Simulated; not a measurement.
# Run report: BaTiO$_{3}$, single-point calculation

The run: single-point calculation of BaTiO$_{3}$ (R3m, 5 atoms in the cell). Method and program: DFT r2SCAN, scalar-relativistic, plane waves, PAW, no spin polarisation.

The structure derives from an entry of the Crystallography Open Database. It belongs to a series of runs on one base structure; here: scf algorithm: broyden. Figures and captions count atoms from 1; the log counts them from 0 in places.

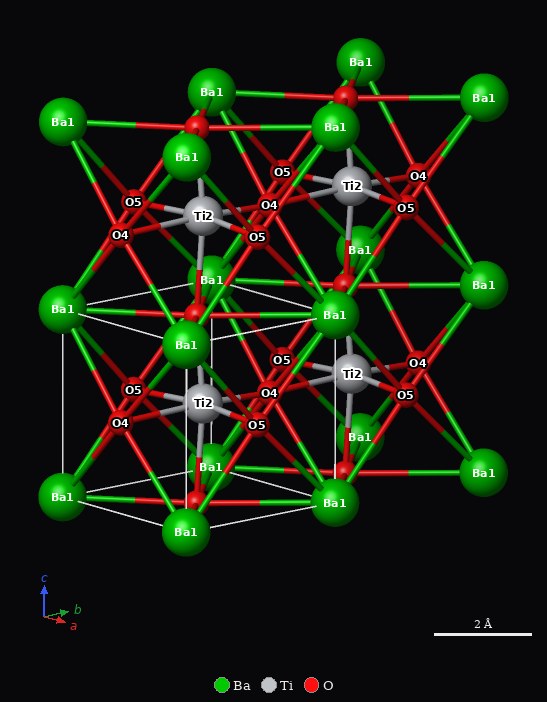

*The structure as given in the input (ball-and-stick view of the cell of the calculation, repeated 1 × 2 × 2, seen at an oblique angle; atoms are numbered from 1 in the order of the input). An atom can appear more than once, as a periodic image.*

Input file
```yaml
crystal:
  lattice:
    - [2.8276681575, 1.6325549719, 2.317731608]
    - [-2.8276681575, 1.6325549719, 2.317731608]
    - [0.0, -3.2651099438, 2.317731608]
  atoms:
    - { symbol: Ba, position: [0.0, 0.0, 0.0] }
    - { symbol: Ti, position: [0.514, 0.514, 0.514] }
    - { symbol: O, position: [0.4916, 0.4916, 0.9815] }
    - { symbol: O, position: [0.4916, 0.9815, 0.4916] }
    - { symbol: O, position: [0.9815, 0.4916, 0.4916] }
basis:
  ecutwfc: 500
kpoints:
  mp_grid: { grid: [6, 6, 6] }
hamiltonian:
  xc: r2scan
scf:
  occupations: { method: gaussian, width: 0.02 }
  mixing: { algorithm: broyden }
  max_iter: 120
  lower_state_search: "off"
  initial_density: { chi_scale: 0, normalization: atom }
output:
  forces: true
  stress: true
  eigenvalues: true
```

Launch command:
```bash
dft run input.yaml --threads 1 --pin off --max-ram 2560MiB --backend cpu --events-out ev --progress --plain --runs-dir out
```

What the program printed
```
Engine: dft, x86_64-unknown-linux-gnu
Pseudopotentials: kind: paw
Pseudopotential: Ba, paw, valence charge 10, recommended cutoff 500 eV (meta_gga), Ba.paw
Pseudopotential: Ti, paw, valence charge 12, recommended cutoff 500 eV (meta_gga), Ti.paw
Pseudopotential: O, paw, valence charge 6, recommended cutoff 500 eV (meta_gga), O.paw
Functional definition: r2SCAN
  parameter k0 = 0.174
  parameter k1 = 0.065
  parameter a1 = 4.9479
  exchange = r2scan_x(k0 = k0, k1 = k1, a1 = a1)
  correlation = r2scan_c
Crystal: 5 atoms, lattice volume = 64.196 Å³
Basis set: ecut = 500 eV, 1647 PW (Γ), exchange–correlation on 120×120×120 points (64 copies of the dense FFT grid, shifted against one another)
Bands: 25, of which v1, the nominal top of the filled ones, is band 20 counted from 1 (19 counted from 0)
Symmetry: 6 space group operations
Space group: R3m (ITA 160), of the structure as read, at distance tolerance 4.0e-5 Å
k-points: 32 of 216 (time reversal used)
Non-local potential: Ba, projectors of the file, l = 0: 3, l = 1: 2, l = 2: 2, l = 3: 2
Non-local potential: Ti, projectors of the file, l = 0: 3, l = 1: 2, l = 2: 3, l = 3: 1
Non-local potential: O, projectors of the file, l = 0: 2, l = 1: 2, l = 2: 1
PAW form: soft (Blöchl's): semilocal exchange-correlation on the pseudo side does not see the compensation charge
PAW frozen core: Ba, regenerated for the run's functional (the file was generated under x = pbe(κ = 0.804, μ = 0.2195149727645171), c = pbe(β = 0.06672455060314922))
PAW frozen core: Ti, regenerated for the run's functional (the file was generated under x = pbe(κ = 0.804, μ = 0.2195149727645171), c = pbe(β = 0.06672455060314922))
PAW frozen core: O, regenerated for the run's functional (the file was generated under x = pbe(κ = 0.804, μ = 0.2195149727645171), c = pbe(β = 0.06672455060314922))
PAW one-centre angular grid: Ba, 302 points (default); XC on 160 Gauss nodes
PAW one-centre angular grid: Ti, 590 points (default); XC on 160 Gauss nodes
PAW one-centre angular grid: O, 302 points (default); XC on 160 Gauss nodes
Initial density: superposition of atomic densities (neutral atoms: chi_scale 0, normalization atom)
Initial wavefunctions: pseudopotential atomic-orbital guess
Functional: x = r2scan, c = r2scan; τ floored in thin density (d = 2e-4 eV/Å³)
SCF iter   1: F=-10168.393201 eV  HF=-10189.908102 eV  |F-HF|=2.15e1  |Δ(HF+E_count)|=         —  Δρ=1.89e-1  dr2=2.55e1  dr2_τ=1.85e0  ethr=3.10e-3  ⟨swp⟩=6.3  Hψ=3822  notcnv=0
preconditioner: auto → Resta (q_TF=auto, 2.521 Å⁻¹)  ε∞=3.2  [insulator: Δε(μ)=7.006 eV  Ē_g=19.077 eV  σ=0.020 eV  W_gap=1.00  n_scr=18 (ndim 8)  ℏωp=28.6 eV  f_vac=0.000  D(μ)=0.00/eV (n_scr^D=0)  ε∞_Penn≈3.2]
SCF iter   2: F=-10182.064432 eV  HF=-10184.107213 eV  |F-HF|=2.04e0  |Δ(HF+E_count)|=    5.80e0  Δρ=8.52e-2  dr2=2.82e0  dr2_τ=1.38e0  ethr=3.10e-3  ⟨swp⟩=4.0  Hψ=2485  notcnv=0  defer=32  κ⁻¹=1.0e0(r=1)
SCF iter   3: F=-10183.627480 eV  HF=-10183.888900 eV  |F-HF|=2.61e-1  |Δ(HF+E_count)|=   2.18e-1  Δρ=3.03e-2  dr2=5.35e-1  dr2_τ=1.89e-2  ethr=3.10e-3  ⟨swp⟩=2.7  Hψ=1792  notcnv=0  defer=32  κ⁻¹=8.2e-3(r=2)
SCF iter   4: F=-10183.769457 eV  HF=-10183.841819 eV  |F-HF|=7.24e-2  |Δ(HF+E_count)|=   4.71e-2  Δρ=1.73e-2  dr2=1.19e-1  dr2_τ=1.46e-2  ethr=1.34e-3  ⟨swp⟩=3.1  Hψ=1917  notcnv=0  defer=32  κ⁻¹=3.2e-3(r=3)
SCF iter   5: F=-10183.829616 eV  HF=-10183.829014 eV  |F-HF|=6.02e-4  |Δ(HF+E_count)|=   1.28e-2  Δρ=3.58e-3  dr2=6.23e-3  dr2_τ=6.10e-4  ethr=2.97e-4  ⟨swp⟩=2.2  Hψ=1306  notcnv=0  defer=32  κ⁻¹=4.1e-4(r=4)
SCF iter   6: F=-10183.830360 eV  HF=-10183.830500 eV  |F-HF|=1.40e-4  |Δ(HF+E_count)|=   1.49e-3  Δρ=1.31e-3  dr2=8.04e-4  dr2_τ=7.67e-5  ethr=1.56e-5  ⟨swp⟩=2.1  Hψ=1375  notcnv=0  defer=32  κ⁻¹=8.7e-6(r=5)
SCF iter   7: F=-10183.830644 eV  HF=-10183.830666 eV  |F-HF|=2.19e-5  |Δ(HF+E_count)|=   1.66e-4  Δρ=3.60e-4  dr2=7.22e-5  dr2_τ=4.98e-6  ethr=2.01e-6  ⟨swp⟩=2.2  Hψ=1355  notcnv=0  defer=32  κ⁻¹=5.4e-7(r=6)
SCF iter   8: F=-10183.830681 eV  HF=-10183.830682 eV  |F-HF|=7.17e-7  |Δ(HF+E_count)|=   1.58e-5  Δρ=7.28e-5  dr2=2.42e-6  dr2_τ=3.50e-7  ethr=1.81e-7  ⟨swp⟩=2.2  Hψ=1451  notcnv=0  defer=32  κ⁻¹=4.0e-8(r=7)
SCF iter   9: F=-10183.830682 eV  HF=-10183.830682 eV  |F-HF|=2.17e-8  |Δ(HF+E_count)|=   4.66e-8  Δρ=1.97e-5  dr2=1.61e-7  dr2_τ=2.30e-8  ethr=6.06e-9  ⟨swp⟩=2.9  Hψ=1287  notcnv=0  defer=32  κ⁻¹=5.7e-9(r=8)
SCF iter  10: F=-10183.830682 eV  HF=-10183.830682 eV  |F-HF|=1.44e-8  |Δ(HF+E_count)|=   5.78e-8  Δρ=8.72e-6  dr2=4.48e-8  dr2_τ=3.57e-9  ethr=2.50e-10  ⟨swp⟩=10.8  Hψ=4438  notcnv=0
SCF 1 converged in 10 iterations: F = -10183.830682 eV  dr2 = 4.48e-8
  greatest PAW one-centre occupation: 0.999 electrons in one spin orbital (limit 2), on the Ti atom at site 1 (counted from 0), in its partial waves of l = 0
```

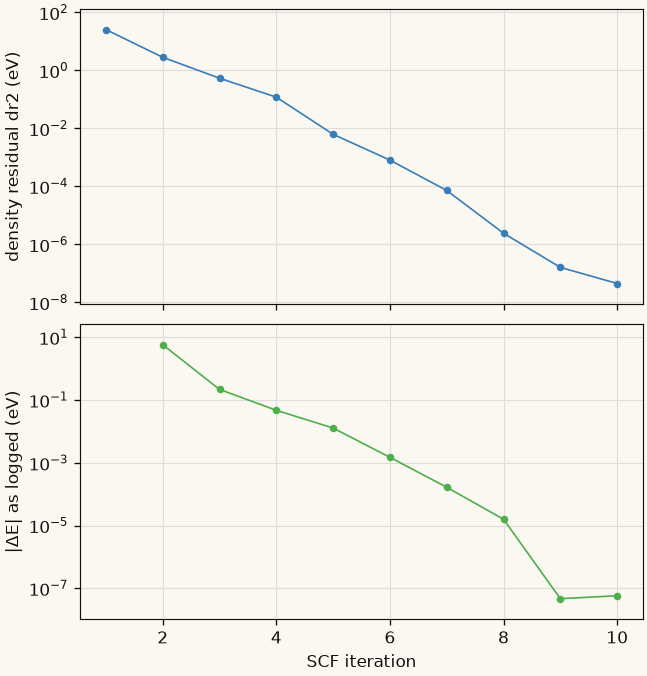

*Convergence of the self-consistent field: density residual dr2 and size of the energy change against the SCF iteration.*

The residual falls at every step.

```
SCF converged after 10 iterations
Stability not checked: this state was not tested for a lower state beside it, because the mixer in use, unlike msr1, does not test its closes by its own steps (another_mixer; see scf.mixing.algorithm and scf.lower_state_search)
Free energy (F): -10183.830682 eV
Harris-Foulkes:  -10183.830682 eV  (|F-HF|=1.44e-8)
Internal energy: -10183.830682 eV  (E = F + TS)
E sigma→0 (E₀):  -10183.830682 eV
Fermi energy:    11.306870 eV
--- Per-component energies (eV) ---
  E_band       = -173.568465
  E_kinetic    = 975.401867
  E_local      = -2117.837636  (includes V_loc(G=0)·N_el)
  E_nonlocal   = 199.858591
  E_hartree    = 829.238610
  E_xc         = -475.634412
  E_vxc        = -604.748789  (∫ρ·V_xc dr)
  E_paw        = -6785.421595  (= ΣΔE_a)
  E_vpaw       = -321.536740  (= ΣTr[D̂ρ^β])
  E_aug_tail   = 0.003066  (compensation charges beyond the density's cutoff)
  E_vtau       = 36.819111  (kinetic-family band-sum trace: ∫τ·v_τ [+ j·A + Jᵃ·Aᵃ] dr)
  E_ewald      = -2809.160310
  E_core_change = -0.278864  (= ΣΔE_core)
  E_smearing   = -0.000000  (= −TS)
  E_closure    = -0.000000  (closes the sum)
  Σ components = -10183.830682   (vs F -10183.830682, Δ=0.00e0)
--- Forces (eV/Å), atoms counted from 1 ---
  atom   1  Ba     0.00000000    -0.00000000     0.08862157
  atom   2  Ti    -0.00000000     0.00000000    -0.01239887
  atom   3  O      0.00000000    -0.10383821    -0.02548169
  atom   4  O     -0.08992653     0.05191911    -0.02548169
  atom   5  O      0.08992653     0.05191911    -0.02548169
  max |Σ_I F_I| component: 2.22e-4 eV/Å
--- Stress (GPa, compression-positive) ---
        1.928414      -0.000000      -0.000000
       -0.000000       1.928414      -0.000000
       -0.000000      -0.000000       1.770534
  P = ⅓ Tr σ = 1.8758 GPa (18.758 kbar)
--- Band table (eV; the first three rows and the last of 32) ---
  k-point 0: bands = ["-48.5759", "-23.7686", "-23.7686", "-23.7659", "-15.3713", "-7.8341", "-7.2146", "-7.2146", "-0.1461", "-0.1461", "-0.1453", "7.6826", "7.6826", "7.6911", "8.5881", "8.5881", "8.8073", "9.4560", "9.5661", "9.5661", "12.6914", "12.6914", "12.8157", "14.7690", "14.7690"]
  k-point 1: bands = ["-48.5757", "-23.7823", "-23.7681", "-23.7661", "-15.3392", "-7.8553", "-7.2070", "-7.1816", "-0.1051", "-0.1042", "-0.0476", "7.2254", "7.6088", "7.6236", "8.3237", "8.3565", "8.6579", "9.0261", "9.4399", "9.4724", "12.7341", "13.0532", "13.0854", "14.7663", "15.4146"]
  k-point 2: bands = ["-48.5752", "-23.8109", "-23.7670", "-23.7651", "-15.2733", "-7.9804", "-7.1919", "-7.0168", "-0.0201", "-0.0166", "0.1457", "6.3639", "7.3778", "7.3916", "7.9848", "8.0306", "8.3791", "8.4922", "9.1455", "9.2075", "12.7989", "13.7294", "13.8183", "14.7541", "16.2600"]
  k-point 31: bands = ["-48.5732", "-23.8200", "-23.8200", "-23.8168", "-15.0892", "-6.9847", "-6.9757", "-6.9757", "-0.8590", "-0.8590", "-0.8544", "5.5507", "6.1595", "6.1595", "7.5710", "7.5710", "7.6091", "9.9081", "9.9081", "9.9224", "14.6673", "14.8059", "14.8059", "17.2884", "17.2884"]
```

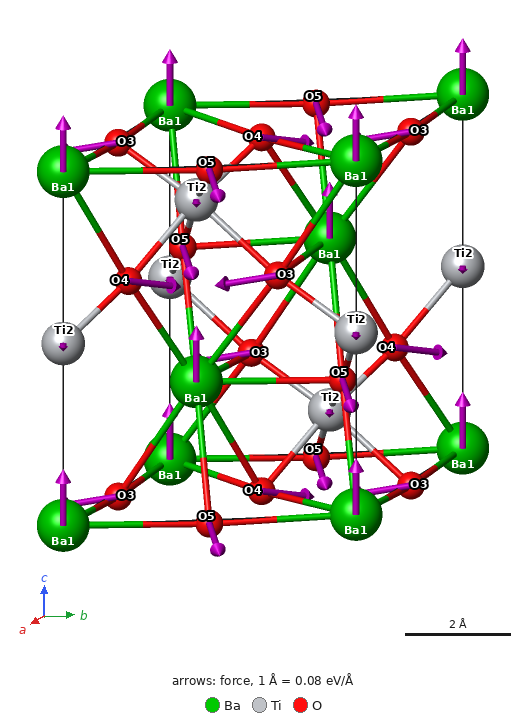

*Forces on the atoms as pink arrows (ball-and-stick view of the cell 3 times as large as that of the calculation, set on its symmetry axes, seen slightly off an axis; atoms are numbered from 1 in the order of the input).*

The largest act on all 3 O atoms (0.11 eV/Å); Ba1 (0.09 eV/Å). The geometry is not a stationary point of this energy.

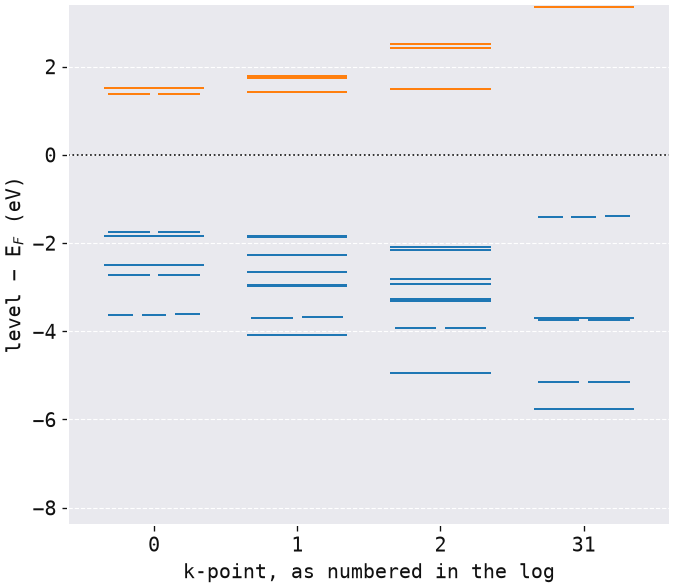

*Kohn–Sham levels near the Fermi level (dotted) at the few k-points that the log prints; levels within 0.02 eV of each other stand side by side.*

Among these points the highest filled and lowest empty levels are 2.77 eV apart, which is the gap on the mesh.

Results in brief

- outcome: converged
- space group (tolerance 0.01 Å): R3m (160)
- electrons treated: 40
- free energy: −10183.8307 eV
- Fermi energy: 11.307 eV
- gap on the k-point mesh: 2.77 eV
- pressure: 1.88 GPa
- largest force (length of the vector): 0.107 eV/Å
- hardware: 1 thread of Intel Xeon @ 2.50GHz (Skylake/Cascade Lake), 189 GiB of memory available, shared host
- wall time: 28 s
- peak memory: 0.46 GiB
